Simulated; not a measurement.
**Run report: Al₁₆N₁₇, geometry relaxation (part 1 of 3)**

The run: geometry relaxation of Al₁₆N₁₇ (defect cell, 33 atoms in the cell). Method and program: DFT PBE, scalar-relativistic, plane waves, PAW, spin-polarised.

The structure derives from a Materials Project entry. It belongs to a series of runs on one base structure; here: N interstitial, charge +0, atoms relaxed. Figures and captions count atoms from 1; the log counts them from 0 in places.

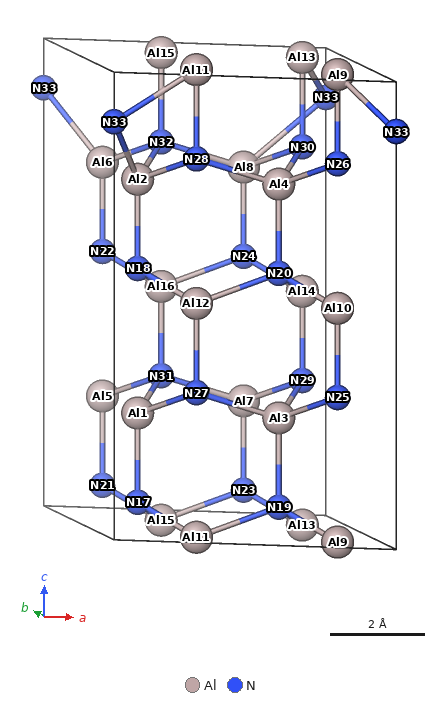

Figure 1. The starting structure (ball-and-stick view of the cell of the calculation, seen slightly off an axis; atoms are numbered from 1 in the order of the input). An atom can appear more than once, as a periodic image.

## Summary

| quantity | value |
| --- | --- |
| outcome | converged |
| electrons treated | 133 |
| free energy | −15164.1210 eV |
| Fermi energy | 8.500 eV |
| gap on the k-point mesh | 0.67 eV |
| net moment of the cell | 3.00 μB |
| integrated absolute moment | 3.11 μB |
| final volume | 340.64 Å³ |
| largest force (length of the vector) at the end | 0.005 eV/Å |
| hardware | 4 threads of AMD EPYC (Zen 5), 32 GiB of memory available, shared host |
| wall time | 20 s (CPU time 77 s) |
| peak memory | 1.3 GiB |

## Input
```yaml
crystal:
  lattice:
    - [6.2604168406, 0.0, 0.0]
    - [-3.1302084203, -5.4216800222, 0.0]
    - [0.0, 0.0, -10.0360866433]
  atoms:
    - { symbol: Al, position: [0.1666666667, 0.3333333333, 0.2503828871] }
    - { symbol: Al, position: [0.1666666667, 0.3333333333, 0.7503828871] }
    - { symbol: Al, position: [0.6666666667, 0.3333333333, 0.2503828871] }
    - { symbol: Al, position: [0.6666666667, 0.3333333333, 0.7503828871] }
    - { symbol: Al, position: [0.1666666667, 0.8333333333, 0.2503828871] }
    - { symbol: Al, position: [0.1666666667, 0.8333333333, 0.7503828871] }
    - { symbol: Al, position: [0.6666666667, 0.8333333333, 0.2503828871] }
    - { symbol: Al, position: [0.6666666667, 0.8333333333, 0.7503828871] }
    - { symbol: Al, position: [0.8333333333, 0.1666666667, 0.0003828871] }
    - { symbol: Al, position: [0.8333333333, 0.1666666667, 0.5003828871] }
    - { symbol: Al, position: [0.3333333333, 0.1666666667, 0.0003828871] }
    - { symbol: Al, position: [0.3333333333, 0.1666666667, 0.5003828871] }
    - { symbol: Al, position: [0.8333333333, 0.6666666667, 0.0003828871] }
    - { symbol: Al, position: [0.8333333333, 0.6666666667, 0.5003828871] }
    - { symbol: Al, position: [0.3333333333, 0.6666666667, 0.0003828871] }
    - { symbol: Al, position: [0.3333333333, 0.6666666667, 0.5003828871] }
    - { symbol: "N", position: [0.1666666667, 0.3333333333, 0.0596171129] }
    - { symbol: "N", position: [0.1666666667, 0.3333333333, 0.5596171129] }
    - { symbol: "N", position: [0.6666666667, 0.3333333333, 0.0596171129] }
    - { symbol: "N", position: [0.6666666667, 0.3333333333, 0.5596171129] }
    - { symbol: "N", position: [0.1666666667, 0.8333333333, 0.0596171129] }
    - { symbol: "N", position: [0.1666666667, 0.8333333333, 0.5596171129] }
    - { symbol: "N", position: [0.6666666667, 0.8333333333, 0.0596171129] }
    - { symbol: "N", position: [0.6666666667, 0.8333333333, 0.5596171129] }
    - { symbol: "N", position: [0.8333333333, 0.1666666667, 0.3096171129] }
    - { symbol: "N", position: [0.8333333333, 0.1666666667, 0.8096171129] }
    - { symbol: "N", position: [0.3333333333, 0.1666666667, 0.3096171129] }
    - { symbol: "N", position: [0.3333333333, 0.1666666667, 0.8096171129] }
    - { symbol: "N", position: [0.8333333333, 0.6666666667, 0.3096171129] }
    - { symbol: "N", position: [0.8333333333, 0.6666666667, 0.8096171129] }
    - { symbol: "N", position: [0.3333333333, 0.6666666667, 0.3096171129] }
    - { symbol: "N", position: [0.3333333333, 0.6666666667, 0.8096171129] }
    - { symbol: "N", position: [-0.0031507747, -0.0125497326, 0.8949170881], spin: 1.0 }
basis:
  ecutwfc: 420
  xc_grid: 2
kpoints:
  mp_grid: { grid: [2, 2, 2], shift: [0.0, 0.0, 0.0] }
hamiltonian:
  xc: pbe
scf:
  occupations: { method: gaussian, width: 0.02 }
output:
  forces: true
  stress: false
  eigenvalues: true
  populations: true
  write_density: true
  write_potential: true
  elf: true
  volumetric_format: npy
magnetization:
  spin_polarized: true
relax:
  adjacent_minimum: "off"
  f_tol: 0.02
  max_steps: 60
```

Launched with:
```bash
dft run input.yaml --threads 4 --pin off --max-ram 10240MiB --backend cpu --events-out ev --progress --plain --runs-dir out
```

## What the program printed
```
Engine: dft, x86_64-unknown-linux-gnu
Pseudopotentials: kind: paw
Pseudopotential: Al, paw, valence charge 3, recommended cutoff 420 eV (normal), Al.paw
Pseudopotential: N, paw, valence charge 5, recommended cutoff 420 eV (normal), N.paw
Functional definition: PBE
  parameter kappa = 0.804
  parameter beta = 0.06672455060314922
  exchange = pbe_x(kappa = kappa, mu = beta*pi^2/3)
  correlation = pbe_c(beta = beta)
Crystal: 33 atoms, lattice volume = 340.645 Å³
Basis set: ecut = 420 eV, 6705 PW (Γ), exchange–correlation on 90×90×144 points (8 copies of the dense FFT grid, shifted against one another)
Bands: 100, of which v1, the nominal top of the filled ones, is band 67 counted from 1 (66 counted from 0)
Symmetry: 1 space group operations
Space group: P1 (ITA 1), of the structure as read, at distance tolerance 7.0e-5 Å
Magnetic group: BNS 1.1 (UNI 1), of the structure as read, at distance tolerance 7.0e-5 Å
k-points: 8
Non-local potential: Al, projectors of the file, l = 0: 2, l = 1: 2, l = 2: 1
Non-local potential: N, projectors of the file, l = 0: 2, l = 1: 2, l = 2: 1
PAW form: soft (Blöchl's): semilocal exchange-correlation on the pseudo side does not see the compensation charge
PAW one-centre angular grid: Al, 110 points (default); XC on 64 Gauss nodes
PAW one-centre angular grid: N, 110 points (default); XC on 64 Gauss nodes
Initial density: superposition of atomic densities (chi_scale 0.1, normalization cell, long waves kept (reshape's long-wave potential 0.30 eV rms))
Starting moments: Σ|m| = 1 μB on 1 of 33 sites
Initial wavefunctions: pseudopotential atomic-orbital guess
Functional: x = pbe(κ = 0.804, μ = 0.2195149727645171), c = pbe(β = 0.06672455060314922)
SCF iter   1: F=—  HF=-15185.488871 eV  |F-HF|=—  |Δ(HF+E_count)|=         —  Δρ=7.06e-2 (↑7.06e-2 ↓6.75e-2)  dr2=7.83e1  dr2_m=2.63e-1  M=1.982 μB ∫|m|=1.984 μB  β_m=1.00  ethr=3.10e-3  ⟨swp⟩=6.0  Hψ=6734  notcnv=0  defer=122
preconditioner: auto → Resta (q_TF=auto, 2.332 Å⁻¹)  ε∞=3.8  [insulator: Δε(μ)=0.039 eV  Ē_g=13.961 eV  σ=0.020 eV  W_gap=0.83  n_scr=72 (ndim 8)  ℏωp=23.2 eV  f_vac=0.000  D(μ)=6.73/eV (n_scr^D=36)  ε∞_Penn≈3.8]
spin=Collinear: Resta preconditioning applied to the charge; magnetization (m = ρ↑ − ρ↓) channel mixes plain (no charge-response kernel on spin).
SCF iter   2: F=—  HF=-15167.887686 eV  |F-HF|=—  |Δ(HF+E_count)|=    1.76e1  Δρ=3.41e-2 (↑3.41e-2 ↓3.17e-2)  dr2=1.81e1  dr2_m=1.06e-1  M=2.500 μB ∫|m|=2.517 μB  β_m=1.00  ethr=3.10e-3  ⟨swp⟩=2.9  Hψ=3086  notcnv=0  defer=417
SCF iter   3: F=—  HF=-15163.334266 eV  |F-HF|=—  |Δ(HF+E_count)|=    4.55e0  Δρ=1.69e-2 (↑1.69e-2 ↓1.68e-2)  dr2=2.08e0  dr2_m=3.15e-3  M=2.500 μB ∫|m|=2.540 μB  β_m=0.30  ethr=3.10e-3  ⟨swp⟩=2.4  Hψ=2850  notcnv=0  defer=417
SCF iter   4: F=—  HF=-15163.088481 eV  |F-HF|=—  |Δ(HF+E_count)|=   2.46e-1  Δρ=5.00e-3 (↑4.92e-3 ↓5.00e-3)  dr2=1.97e-1  dr2_m=1.33e-3  M=2.500 μB ∫|m|=2.542 μB  β_m=1.00  ethr=1.57e-3  ⟨swp⟩=2.4  Hψ=1492  notcnv=0  defer=429
SCF iter   5: F=—  HF=-15163.122294 eV  |F-HF|=—  |Δ(HF+E_count)|=   3.38e-2  Δρ=1.40e-3 (↑1.36e-3 ↓1.40e-3)  dr2=1.52e-2  dr2_m=2.19e-4  M=2.500 μB ∫|m|=2.552 μB  β_m=0.30  ethr=1.48e-4  ⟨swp⟩=2.7  Hψ=1885  notcnv=0  defer=430
SCF iter   6: F=—  HF=-15163.134458 eV  |F-HF|=—  |Δ(HF+E_count)|=   1.22e-2  Δρ=8.99e-4 (↑8.72e-4 ↓8.99e-4)  dr2=5.42e-3  dr2_m=2.28e-4  M=2.500 μB ∫|m|=2.554 μB  β_m=0.30  ethr=1.14e-5  ⟨swp⟩=2.0  Hψ=2467  notcnv=0  defer=433
SCF iter   7: F=—  HF=-15163.140226 eV  |F-HF|=—  |Δ(HF+E_count)|=   5.77e-3  Δρ=3.68e-4 (↑3.68e-4 ↓2.90e-4)  dr2=6.27e-4  dr2_m=1.61e-4  M=2.500 μB ∫|m|=2.555 μB  β_m=1.00  ethr=4.07e-6  ⟨swp⟩=2.1  Hψ=2369  notcnv=0  defer=433
SCF iter   8: F=—  HF=-15163.142560 eV  |F-HF|=—  |Δ(HF+E_count)|=   2.33e-3  Δρ=1.64e-4 (↑1.64e-4 ↓1.15e-4)  dr2=1.74e-4  dr2_m=2.09e-5  M=2.500 μB ∫|m|=2.557 μB  β_m=1.00  ethr=4.72e-7  ⟨swp⟩=2.0  Hψ=2275  notcnv=0  defer=433
SCF iter   9: F=—  HF=-15163.143617 eV  |F-HF|=—  |Δ(HF+E_count)|=   1.06e-3  Δρ=6.93e-5 (↑6.93e-5 ↓5.86e-5)  dr2=3.59e-5  dr2_m=3.96e-6  M=2.500 μB ∫|m|=2.558 μB  β_m=0.30  ethr=1.31e-7  ⟨swp⟩=2.0  Hψ=2248  notcnv=0  defer=433
Mixer restart at iter 9: flushing history
spin-set hold released at iteration 9 (site moments contracting): the magnetisation degrees of freedom join the quasi-Newton model from the next iteration; the mixer history was flushed
SCF iter  10: F=—  HF=-15163.144179 eV  |F-HF|=—  |Δ(HF+E_count)|=   5.63e-4  Δρ=5.92e-5 (↑5.92e-5 ↓4.29e-5)  dr2=1.51e-5  dr2_m=3.62e-6  M=2.500 μB ∫|m|=2.559 μB  β_m=0.65  ethr=7.52e-9  ⟨swp⟩=24.2  Hψ=15912  notcnv=0
SCF iter  11: F=—  HF=-15163.144764 eV  |F-HF|=—  |Δ(HF+E_count)|=   5.84e-4  Δρ=3.03e-5 (↑2.07e-5 ↓3.03e-5)  dr2=7.39e-6  dr2_m=8.59e-7  M=2.500 μB ∫|m|=2.559 μB  β_m=0.59  ethr=7.52e-9  ⟨swp⟩=11.8  Hψ=12838  notcnv=0
SCF iter  12: F=-15163.144763 eV  HF=-15163.144763 eV  |F-HF|=3.74e-7  |Δ(HF+E_count)|=   8.05e-7  Δρ=1.38e-5 (↑1.38e-5 ↓1.15e-5)  dr2=3.17e-7  dr2_m=3.99e-7  M=2.500 μB ∫|m|=2.560 μB  ethr=5.56e-9  ⟨swp⟩=9.6  Hψ=9439  notcnv=0
SCF 1 converged in 12 iterations: F = -15163.144763 eV  dr2 = 3.17e-7
  greatest PAW one-centre occupation: 0.873 electrons in one spin orbital (limit 2), on the N atom at site 32 (counted from 0), in its partial waves of l = 0
relax step   1: F+E_penalty+E_count = -15163.14476343 eV  Δ(F+E_penalty+E_count) = +0.000e0 eV  max|allowed force component| = 2.700e0 eV/Å  Δτ_max = 0.0000 Å  (12 SCF iters, dr2 threshold 1.00e-5 eV, accepted)
Initial density: handed on by an earlier stage of this run
Starting moments: Σ|m| = 1 μB on 1 of 33 sites; this step starts from the density that it was given
Initial wavefunctions: those handed on with the density
iter 1 solved again at ethr=1.10e-4 eV; its pass at ethr=3.10e-3 eV (dr2=1.46e-1 eV) is discarded
SCF iter   1: F=—  HF=-15163.788921 eV  |F-HF|=—  |Δ(HF+E_count)|=         —  Δρ=3.48e-3 (↑3.48e-3 ↓3.40e-3)  dr2=1.49e-1  dr2_m=9.46e-3  M=2.593 μB ∫|m|=2.656 μB  β_m=0.30  ethr=1.10e-4  ⟨swp⟩=1.9  Hψ=5512  notcnv=0  defer=434
preconditioner: auto → Kerker (q_TF=auto, 2.332 Å⁻¹)  [metal: Δε(μ)=0.015 eV  Ē_g=12.972 eV  σ=0.020 eV  W_gap=0.41  n_scr=72 (ndim 8)  ℏωp=23.2 eV  f_vac=0.000  D(μ)=8.68/eV (n_scr^D=54)]
spin=Collinear: Kerker preconditioning applied to the charge; magnetization (m = ρ↑ − ρ↓) channel mixes plain (no charge-response kernel on spin).
SCF iter   2: F=—  HF=-15163.773626 eV  |F-HF|=—  |Δ(HF+E_count)|=   1.53e-2  Δρ=2.64e-3 (↑2.64e-3 ↓2.56e-3)  dr2=8.47e-2  dr2_m=6.08e-3  M=2.626 μB ∫|m|=2.689 μB  β_m=0.65  ethr=1.10e-4  ⟨swp⟩=1.5  Hψ=1188  notcnv=0  defer=434
SCF iter   3: F=—  HF=-15163.756408 eV  |F-HF|=—  |Δ(HF+E_count)|=   1.72e-2  Δρ=1.76e-3 (↑1.76e-3 ↓1.72e-3)  dr2=7.82e-3  dr2_m=6.37e-3  M=2.828 μB ∫|m|=2.893 μB  β_m=0.82  ethr=6.37e-5  ⟨swp⟩=2.3  Hψ=2257  notcnv=0  defer=434
SCF iter   4: F=—  HF=-15163.760461 eV  |F-HF|=—  |Δ(HF+E_count)|=   4.05e-3  Δρ=2.18e-3 (↑2.18e-3 ↓2.18e-3)  dr2=1.01e-2  dr2_m=1.05e-2  M=2.981 μB ∫|m|=3.045 μB  β_m=0.82  ethr=5.88e-6  ⟨swp⟩=2.0  Hψ=2456  notcnv=0  defer=434
SCF iter   5: F=—  HF=-15163.762892 eV  |F-HF|=—  |Δ(HF+E_count)|=   2.43e-3  Δρ=1.72e-3 (↑1.67e-3 ↓1.72e-3)  dr2=6.45e-3  dr2_m=6.42e-3  M=2.998 μB ∫|m|=3.065 μB  β_m=0.74  ethr=5.88e-6  ⟨swp⟩=2.0  Hψ=2315  notcnv=0  defer=434
SCF iter   6: F=—  HF=-15163.765626 eV  |F-HF|=—  |Δ(HF+E_count)|=   2.73e-3  Δρ=2.08e-4 (↑2.08e-4 ↓1.67e-4)  dr2=5.09e-4  dr2_m=3.44e-5  M=3.000 μB ∫|m|=3.078 μB  β_m=0.85  ethr=4.85e-6  ⟨swp⟩=2.1  Hψ=2288  notcnv=0  defer=434
SCF iter   7: F=—  HF=-15163.765543 eV  |F-HF|=—  |Δ(HF+E_count)|=   8.30e-5  Δρ=2.21e-4 (↑2.21e-4 ↓2.20e-4)  dr2=2.36e-4  dr2_m=8.81e-5  M=3.000 μB ∫|m|=3.079 μB  β_m=0.93  ethr=3.83e-7  ⟨swp⟩=2.0  Hψ=2479  notcnv=0  defer=434
SCF iter   8: F=—  HF=-15163.765564 eV  |F-HF|=—  |Δ(HF+E_count)|=   2.10e-5  Δρ=1.19e-4 (↑1.19e-4 ↓1.12e-4)  dr2=1.22e-4  dr2_m=2.34e-5  M=3.000 μB ∫|m|=3.078 μB  β_m=0.86  ethr=1.78e-7  ⟨swp⟩=2.0  Hψ=2251  notcnv=0  defer=434
iter 9 did not close the SCF: its close was put off for a magnetic moment that had not settled (scf_convergence_deferred on its scf_iter line)
SCF iter   9: F=-15163.765522 eV  HF=-15163.765551 eV  |F-HF|=2.85e-5  |Δ(HF+E_count)|=   1.29e-5  Δρ=8.71e-5 (↑8.71e-5 ↓8.17e-5)  dr2=4.54e-5  dr2_m=1.44e-5  M=3.000 μB ∫|m|=3.078 μB  β_m=0.93  ethr=7.52e-8  ⟨swp⟩=19.1  Hψ=12808  notcnv=0
SCF iter  10: F=-15163.765542 eV  HF=-15163.765550 eV  |F-HF|=8.25e-6  |Δ(HF+E_count)|=   7.92e-7  Δρ=4.27e-5 (↑3.70e-5 ↓4.27e-5)  dr2=1.22e-5  dr2_m=2.84e-6  M=3.000 μB ∫|m|=3.078 μB  ethr=3.41e-8  ⟨swp⟩=9.1  Hψ=10261  notcnv=0
SCF 2 converged in 10 iterations: F = -15163.765542 eV  dr2 = 1.22e-5
[... from here on the iterations of each SCF are left out, up to the last one ...]
relax step   2: F+E_penalty+E_count = -15163.76554195 eV  Δ(F+E_penalty+E_count) = -6.208e-1 eV  max|allowed force component| = 1.692e0 eV/Å  Δτ_max = 0.0909 Å  (10 SCF iters, dr2 threshold 1.00e-4 eV, accepted)
preconditioner: auto → Resta (q_TF=auto, 2.332 Å⁻¹)  ε∞=4.2  [insulator: Δε(μ)=0.730 eV  Ē_g=12.978 eV  σ=0.020 eV  W_gap=1.00  n_scr=72 (ndim 8)  ℏωp=23.2 eV  f_vac=0.000  D(μ)=0.00/eV (n_scr^D=0)  ε∞_Penn≈4.2]
spin=Collinear: Resta preconditioning applied to the charge; magnetization (m = ρ↑ − ρ↓) channel mixes plain (no charge-response kernel on spin).
SCF 3 converged in 6 iterations: F = -15164.096383 eV  dr2 = 1.01e-5
relax step   3: F+E_penalty+E_count = -15164.09638296 eV  Δ(F+E_penalty+E_count) = -3.308e-1 eV  max|allowed force component| = 3.252e-1 eV/Å  Δτ_max = 0.2000 Å  (6 SCF iters, dr2 threshold 1.00e-4 eV, accepted)
preconditioner: auto → Resta (q_TF=auto, 2.332 Å⁻¹)  ε∞=4.2  [insulator: Δε(μ)=0.708 eV  Ē_g=12.972 eV  σ=0.020 eV  W_gap=1.00  n_scr=72 (ndim 8)  ℏωp=23.2 eV  f_vac=0.000  D(μ)=0.00/eV (n_scr^D=0)  ε∞_Penn≈4.2]
spin=Collinear: Resta preconditioning applied to the charge; magnetization (m = ρ↑ − ρ↓) channel mixes plain (no charge-response kernel on spin).
SCF 4 converged in 6 iterations: F = -15164.118267 eV  dr2 = 4.30e-7
relax step   4: F+E_penalty+E_count = -15164.11826675 eV  Δ(F+E_penalty+E_count) = -2.188e-2 eV  max|allowed force component| = 1.205e-1 eV/Å  Δτ_max = 0.0297 Å  (6 SCF iters, dr2 threshold 6.61e-6 eV, accepted)
preconditioner: auto → Resta (q_TF=auto, 2.332 Å⁻¹)  ε∞=4.2  [insulator: Δε(μ)=0.688 eV  Ē_g=12.970 eV  σ=0.020 eV  W_gap=1.00  n_scr=72 (ndim 8)  ℏωp=23.2 eV  f_vac=0.000  D(μ)=0.00/eV (n_scr^D=0)  ε∞_Penn≈4.2]
spin=Collinear: Resta preconditioning applied to the charge; magnetization (m = ρ↑ − ρ↓) channel mixes plain (no charge-response kernel on spin).
SCF 5 converged in 6 iterations: F = -15164.120835 eV  dr2 = 8.21e-8
relax step   5: F+E_penalty+E_count = -15164.12083460 eV  Δ(F+E_penalty+E_count) = -2.568e-3 eV  max|allowed force component| = 2.682e-2 eV/Å  Δτ_max = 0.0231 Å  (6 SCF iters, dr2 threshold 9.07e-7 eV, accepted)
SCF iter   1: F=—  HF=-15164.120971 eV  |F-HF|=—  |Δ(HF+E_count)|=         —  Δρ=2.52e-4 (↑2.44e-4 ↓2.52e-4)  dr2=2.96e-4  dr2_m=1.38e-4  M=3.000 μB ∫|m|=3.107 μB  β_m=0.30  ethr=2.16e-6  ⟨swp⟩=2.0  Hψ=3123  notcnv=0  defer=442
preconditioner: auto → Resta (q_TF=auto, 2.332 Å⁻¹)  ε∞=4.2  [insulator: Δε(μ)=0.675 eV  Ē_g=12.969 eV  σ=0.020 eV  W_gap=1.00  n_scr=72 (ndim 8)  ℏωp=23.2 eV  f_vac=0.000  D(μ)=0.00/eV (n_scr^D=0)  ε∞_Penn≈4.2]
spin=Collinear: Resta preconditioning applied to the charge; magnetization (m = ρ↑ − ρ↓) channel mixes plain (no charge-response kernel on spin).
SCF iter   2: F=—  HF=-15164.120987 eV  |F-HF|=—  |Δ(HF+E_count)|=   1.57e-5  Δρ=1.80e-4 (↑1.80e-4 ↓1.59e-4)  dr2=7.70e-5  dr2_m=7.38e-5  M=3.000 μB ∫|m|=3.107 μB  β_m=0.51  ethr=2.23e-7  ⟨swp⟩=2.0  Hψ=1866  notcnv=0  defer=442
SCF iter   3: F=—  HF=-15164.120993 eV  |F-HF|=—  |Δ(HF+E_count)|=   5.70e-6  Δρ=7.32e-5 (↑5.53e-5 ↓7.32e-5)  dr2=1.12e-5  dr2_m=1.11e-5  M=3.000 μB ∫|m|=3.107 μB  β_m=0.60  ethr=5.79e-8  ⟨swp⟩=2.0  Hψ=2192  notcnv=0  defer=442
SCF iter   4: F=—  HF=-15164.121002 eV  |F-HF|=—  |Δ(HF+E_count)|=   9.21e-6  Δρ=1.86e-5 (↑8.69e-6 ↓1.86e-5)  dr2=7.83e-7  dr2_m=3.54e-7  M=3.000 μB ∫|m|=3.107 μB  β_m=0.77  ethr=8.44e-9  ⟨swp⟩=2.0  Hψ=2220  notcnv=0  defer=442
SCF iter   5: F=-15164.121002 eV  HF=-15164.121002 eV  |F-HF|=7.24e-8  |Δ(HF+E_count)|=   1.37e-7  Δρ=2.94e-6 (↑2.92e-6 ↓2.94e-6)  dr2=9.67e-8  dr2_m=4.92e-9  M=3.000 μB ∫|m|=3.107 μB  ethr=7.52e-11  ⟨swp⟩=12.1  Hψ=10735  notcnv=0
SCF 6 converged in 5 iterations: F = -15164.121002 eV  dr2 = 9.67e-8
relax step   6: F+E_penalty+E_count = -15164.12100199 eV  Δ(F+E_penalty+E_count) = -1.674e-4 eV  max|allowed force component| = 4.623e-3 eV/Å  Δτ_max = 0.0067 Å  (5 SCF iters, accepted)
```

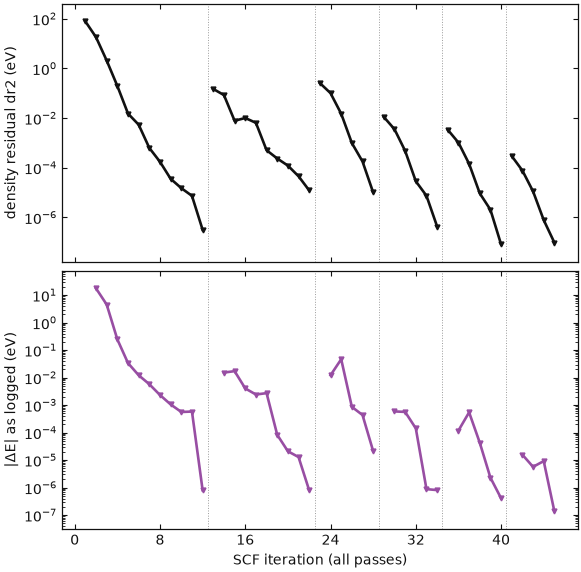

Figure 2. Convergence of the self-consistent field: density residual dr2 and size of the energy change against the SCF iteration. The dotted lines part the SCF passes of the relaxation: geometry steps, rejected trials and re-solves on a re-selected basis. The 6 passes take 5 to 12 iterations each, 45 in all.
